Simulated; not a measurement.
# Te2Pt: what the settings do to the optical spectrum

Settings are changed, step by step, from a base run on Te2Pt.

Method: DFT, PBE, plane-wave PAW, default files, scalar-relativistic, independent-particle optical response without local fields.

### 1. Starting point

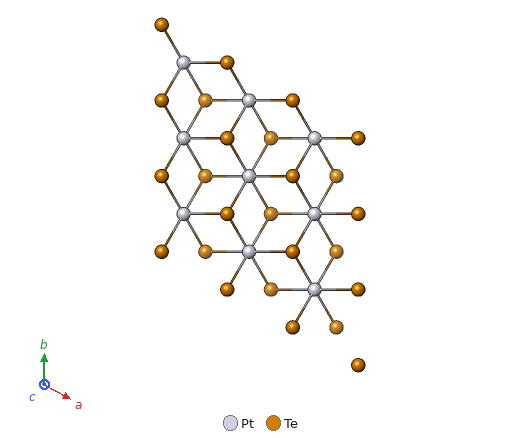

Start, viewed from above; platinum light grey, tellurium orange. 3×3×1 cells are drawn. Bonds to atoms that aren't drawn are left out. Some periodic images of atoms are drawn too.

The cell holds 3 atoms: 1 Pt and 2 Te. Its edges and angles: a = 4.010 Å, b = 4.010 Å, c = 29.001 Å, α = 90.0°, β = 90.0°, γ = 120.0°. It derives from Te2Pt. One layer cut from layered Te2Pt. Vacuum lies along c. The height across the vacuum is the one that the program set for its solve, not the one typed.

Coordinates:

```cif
data_structure
_symmetry_space_group_name_H-M 'P 1'
_symmetry_Int_Tables_number 1
_cell_length_a 4.0100
_cell_length_b 4.0100
_cell_length_c 29.0010
_cell_angle_alpha 90.000
_cell_angle_beta 90.000
_cell_angle_gamma 120.000
_cell_volume 403.86
loop_
_atom_site_label
_atom_site_type_symbol
_atom_site_fract_x
_atom_site_fract_y
_atom_site_fract_z
_atom_site_occupancy
Pt1 Pt 0.33333 0.66667 0.32069 1
Te2 Te 0.00000 0.00000 0.36552 1
Te3 Te 0.66667 0.33333 0.27585 1
```

### 2. Relaxation

The structure was built or cut out here, so it is relaxed before any spectrum is computed.

This step: DFT, PBE, plane-wave PAW, default files, scalar-relativistic, relaxation.

input.yaml reads:

```yaml
crystal:
  lattice:
    - [4.01, 0.0, 0.0]
    - [-2.005, 3.47276187, 0.0]
    - [0.0, 0.0, 18.6005]
  atoms:
    - { symbol: Pt, position: [0.33333333, 0.66666667, 0.5] }
    - { symbol: Te, position: [0.0, 0.0, 0.56990403] }
    - { symbol: Te, position: [0.66666667, 0.33333333, 0.43009597] }
  periodic: [true, true, false]
kpoints:
  mp_grid: { grid: [8, 8, 1] }
scf:
  occupations: { method: fermi_dirac, width: 0.05 }
hamiltonian:
  xc: pbe
  pseudopotentials: { kind: paw }
output:
  forces: true
  stress: true
relax:
  f_tol: 0.02
  max_steps: 50
  cell: {}
```

Run with:

```console
$ dft run input.yaml --threads 4 --pin off --max-ram 8192MiB --backend cpu --events-out ev --progress --plain --runs-dir out
```

Numbers of over 12 decimals in the logs are rounded to 6 here.

What it wrote:

```text
[...]
F+E_penalty+E_count = -26484.02054678 eV   max|allowed force component| = 6.496e-3 eV/Å   (the final SCF, on the basis selected at the relaxed cell)
  cell:  # Å, volume = 406.5888 Å³
    - [4.023518, 0, 0]
    - [-2.011759, 3.484468, 0]
    - [0, 0, 29.00099964006]
  atoms:
    - { symbol: Pt, position: [0.333333, 0.666667, 0.320687] }
    - { symbol: Te, position: [4.809162003711655e-19, 9.618324007423307e-19, 0.368634] }
    - { symbol: Te, position: [0.666667, 0.333333, 0.272740] }
[key lines of the parts left out:]
SCF converged after 7 iterations
Free energy (F): -26484.020547 eV
Fermi energy:    -4.412604 eV
P = ½ c Tr σ = -0.0332 N/m
```

Wall time 10 s (4 threads of Intel Xeon 6975P-C (Granite Rapids), shared host); peak memory 0.78 GiB; 29 s of CPU time.

With the open boundary the program solves in a cell lengthened to 29.0 Å along the normal; volumes below are of that cell.

Step by step:

```csv
step,energy less that of the first step (eV),largest force component (eV/Å),volume (Å³)
1,0.0000,1.1150,403.86
2,0.0092,1.0096,407.88
3,-0.1047,0.0684,406.91
4,-0.1052,0.0064,406.59
5*,-0.1053,0.0065,406.59
```

Relaxation steps marked * repeat the geometry before them on a plane-wave basis chosen anew for their cell, so energy and pressure can jump there. Relaxation step 2 was tried and not accepted.

Forces are held to the 12 operations that the run works with; a distortion that breaks them can't arise in this run.

```csv
cell as run,before,after,change
a (Å),4.010,4.024,+0.3 %
b (Å),4.010,4.024,+0.3 %
```

The atoms that moved most (Å, along periodic axes as changes of fractional coordinates times the final cell, across vacuum about the mean position):

```csv
atom,dx,dy,dz,length
Te2,0.000,0.000,0.090,0.090
Te3,0.000,0.000,-0.090,0.090
```

Final coordinates:

```cif
data_structure
_symmetry_space_group_name_H-M 'P 1'
_symmetry_Int_Tables_number 1
_cell_length_a 4.0235
_cell_length_b 4.0235
_cell_length_c 29.0010
_cell_angle_alpha 90.000
_cell_angle_beta 90.000
_cell_angle_gamma 120.000
_cell_volume 406.59
loop_
_atom_site_label
_atom_site_type_symbol
_atom_site_fract_x
_atom_site_fract_y
_atom_site_fract_z
_atom_site_occupancy
Pt1 Pt 0.33333 0.66667 0.32069 1
Te2 Te 0.00000 0.00000 0.36863 1
Te3 Te 0.66667 0.33333 0.27274 1
```

The relaxation ends with a largest force component of 0.0065 eV/Å.

### 3. Spectrum

With the density converged, the vertical transitions are summed over the zone.

This step: DFT, PBE, plane-wave PAW, default files, scalar-relativistic, independent-particle optical response without local fields.

input.yaml reads:

```yaml
crystal:
  lattice:
    - [4.0235176346, 0.0, 0.0]
    - [-2.0117588173, 3.4844684842, 0.0]
    - [0.0, 0.0, 17.78]
  atoms:
    - { symbol: Pt, position: [0.3333333333, 0.6666666667, 0.5] }
    - { symbol: Te, position: [0.0, 0.0, 0.578206291] }
    - { symbol: Te, position: [0.6666666667, 0.3333333333, 0.421793709] }
kpoints:
  mp_grid: { grid: [8, 8, 1] }
scf:
  occupations: { method: fixed }
hamiltonian:
  xc: pbe
  pseudopotentials: { kind: paw }
output:
  optics:
    e_range: [0, 10]
    de: 0.05
    sigma: 0.1
    nscf_kmesh: { grid: [15, 15, 1] }
    bands: { spectra_wanted_up_to: 10 }
```

What it wrote:

```text
[...]
Crystal: 3 atoms, lattice volume = 249.272 Å³
Basis set: ecut = 420 eV, 4895 PW (Γ)
Bands: 30, of which v1, the nominal top of the filled ones, is band 25 counted from 1 (24 counted from 0)
[...]
k-points: 10 of 64
[...]
SCF 1 converged in 10 iterations: F = -26484.020564 eV  dr2 = 6.43e-13
[...]
SCF converged after 10 iterations
Free energy (F): -26484.020564 eV
[...]
Fermi energy:    0.541232 eV
[...]
(head of the table of spectra)
# eps_inf(xx yy zz) = 9.946079 9.946079 4.167093
# eps_inf_bands = all
# eps_inf_summed_bands(xx yy zz) = 9.864065 9.864065 4.081386
# eps_inf_completed(xx yy zz) = 9.946079 9.946079 4.167093
# k_sum = mesh_cells
# eps2_relative_error = 0.0014
# eps_inf_relative_error = 0.0038
# f_sum_n_eff(xx yy zz) = 21.642492 21.642492 21.257535 of n_electrons = 50.000000
# f_sum_n_eff_momentum_only(xx yy zz) = 15.277607 15.277607 15.003734
# n_bands = 55
# n_bands_set_by = photon_energy
# valid_up_to_ev = 14.597955
# evaluated_top_ev = 115.750000
# all_electron_strengths = true
# band_completion = completed
# lanczos_steps = 10
# wanted_up_to_ev = 10.000000
# change_inside_cells = 0.0009 (estimated)
```

The job ended after 20 s (4 threads; peak memory 1.2 GiB; 70 s of CPU time).

Numbers from this step:

- static polarisability along x: 12.66 Å
- onset (0.5 % absorbance, or the direct gap if higher): 1.040 eV
- strongest absorbance peak: 5.177 eV
- peak absorbance: 20.48 %
- least direct gap on the mesh: 1.040 eV
- bands summed: 55
- spectra valid up to: 14.60 eV
- program's estimate of the k-sum error in Im epsilon: 0.14 %
- electrons in the f-sum: 21.64

The absorbance of the free sheet, E ∥ x or y has structure finer than the step of the table below, so its rows give means over 0.5 eV, whole bins alone (the curve runs from 0 to 10 eV). Peaks (eV: height): 1.40: 18.6, 2.30: 13.7, 3.45: 12.6, 4.70: 17.2, 5.20: 20.4.

Table of absorbance of the free sheet, E ∥ x or y by photon energy; means over each step:

```csv
photon energy (eV),"absorbance of the free sheet, E ∥ x or y (%)"
0.5,0
1.0,5.25
1.5,15.6
2.0,11.2
2.5,12.5
3.0,8.71
3.5,9.11
4.0,4.99
4.5,10.9
5.0,16.9
5.5,15.0
6.0,11.7
6.5,6.73
7.0,5.85
7.5,4.79
8.0,5.42
8.5,7.77
9.0,7.93
9.5,9.04
```

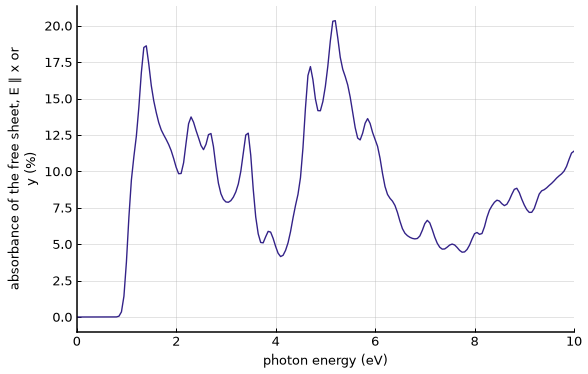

Absorbance of the free sheet, E ∥ x or y against photon energy.

### 4. Biaxial strain, x -4.0 %, y -4.0 %

Deforming the cell changes overlaps and with them gaps and oscillator strengths.

Edit input.yaml of step 3 so:

```diff
@@ -2,4 +2,4 @@
   lattice:
-    - [4.0235176346, 0.0, 0.0]
-    - [-2.0117588173, 3.4844684842, 0.0]
+    - [3.8625769292, 0.0, 0.0]
+    - [-1.9312884646, 3.3450897448, 0.0]
     - [0.0, 0.0, 17.78]
```

What it wrote:

```text
[...]
Crystal: 3 atoms, lattice volume = 229.729 Å³
Basis set: ecut = 420 eV, 4535 PW (Γ)
Bands: 30, of which v1, the nominal top of the filled ones, is band 25 counted from 1 (24 counted from 0)
[...]
k-points: 10 of 64
[...]
SCF 1 converged in 10 iterations: F = -26483.811016 eV  dr2 = 1.59e-12
[...]
SCF converged after 10 iterations
Free energy (F): -26483.811016 eV
[...]
Fermi energy:    1.281670 eV
[...]
(head of the table of spectra)
# eps_inf(xx yy zz) = 9.186096 9.186096 4.193487
# eps_inf_bands = all
# eps_inf_summed_bands(xx yy zz) = 9.101952 9.101952 4.104913
# eps_inf_completed(xx yy zz) = 9.186096 9.186096 4.193487
# k_sum = mesh_cells
# eps2_relative_error = 0.0006
# eps_inf_relative_error = 0.0038
# f_sum_n_eff(xx yy zz) = 22.173118 22.173118 21.804483 of n_electrons = 50.000000
# f_sum_n_eff_momentum_only(xx yy zz) = 15.506332 15.506332 15.255005
# n_bands = 54
# n_bands_set_by = photon_energy
# valid_up_to_ev = 15.019006
# evaluated_top_ev = 116.000000
# all_electron_strengths = true
# band_completion = completed
# lanczos_steps = 10
# wanted_up_to_ev = 10.000000
# change_inside_cells = 0.0009 (estimated)
```

It took 18 s on 4 threads; peak memory 1.1 GiB.

This step gave:

```
static polarisability along x                         : 11.58 Å
onset (0.5 % absorbance, or the direct gap if higher) : 1.222 eV
strongest absorbance peak                             : 1.487 eV
peak absorbance                                       : 22.79 %
least direct gap on the mesh                          : 1.222 eV
bands summed                                          : 54
spectra valid up to                                   : 15.02 eV
program's estimate of the k-sum error in Im epsilon   : 0.06 %
electrons in the f-sum                                : 22.17
```

The atoms keep their fractional positions in the strained cell; they aren't relaxed.

The absorbance of the free sheet has structure finer than the step of the table below, so its rows give means over 0.5 eV, whole bins alone (the curve runs from 0 to 10 eV). Peaks (eV: height): base run 1.40: 18.6, 2.30: 13.7, 3.45: 12.6, 4.70: 17.2, 5.20: 20.4; biaxial strain, x -4.0 %, y -4.0 % 1.50: 22.7, 2.45: 14.1, 3.80: 12.7, 5.10: 19.0, 9.00: 10.2.

The runs together. Table of absorbance of the free sheet by photon energy; means over each step:

```csv
photon energy (eV),base run (%),"biaxial strain, x -4.0 %, y -4.0 % (%)"
0.5,0,0
1.0,5.25,0.822
1.5,15.6,17.8
2.0,11.2,11.2
2.5,12.5,12.7
3.0,8.71,10.2
3.5,9.11,8.55
4.0,4.99,8.04
4.5,10.9,5.93
5.0,16.9,16.8
5.5,15.0,15.7
6.0,11.7,13.6
6.5,6.73,11.3
7.0,5.85,9.48
7.5,4.79,7.10
8.0,5.42,5.35
8.5,7.77,7.65
9.0,7.93,9.17
9.5,9.04,8.07
```

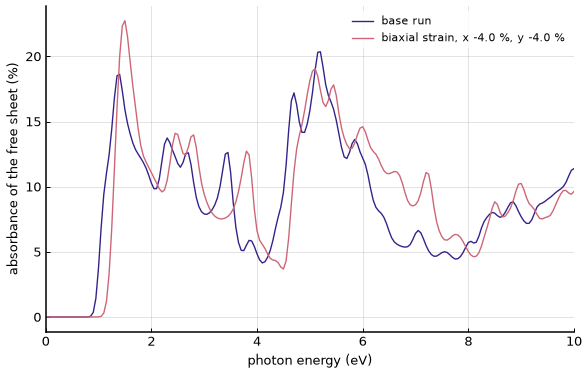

Absorbance of the free sheet, plotted against photon energy.

The static polarisability goes from 12.7 to 11.6 Å, the least direct gap goes from 1.04 to 1.22 eV, the onset goes from 1.04 to 1.22 eV and the strongest peak, at 5.18 eV before, now lies at 1.49 eV, at about the same cost.

### 5. What came out

```json
{"static polarisability along x": "12.7 Å", "onset (0.5 % absorbance, or the direct gap if higher)": "1.04 eV", "strongest absorbance peak": "5.18 eV", "peak absorbance": "20.5 %"}
```

The static polarisability moves in “biaxial strain, x -4.0 %, y -4.0 %” (-8 %). Lines 0.1 eV wide carry a tail of absorption under the direct gap, past the threshold already at 0.91 eV. Excitons and phonon-assisted transitions are missing, and so are local fields; PBE gaps are as a rule too small, which pulls the onset down and the polarisability up. In the base run ε includes the program's bounded estimate of what the bands above those summed add. Spin-orbit coupling is left out although heavy atoms are present. In the base run the cell is 17.8 Å high, and the in-plane polarisability is (ε − 1) times that height over 4π; a run in another cell uses its own height.

[Logs are printed without paths, hosts, clocks, repeated set-up lines and the standing remarks that a program may print on its own settings, such as how far it seeks lower states.]

[Hosts, paths, dates, database ids (printed as entryN), source tags and the programs' standing remarks are cut or masked in the printed files.]
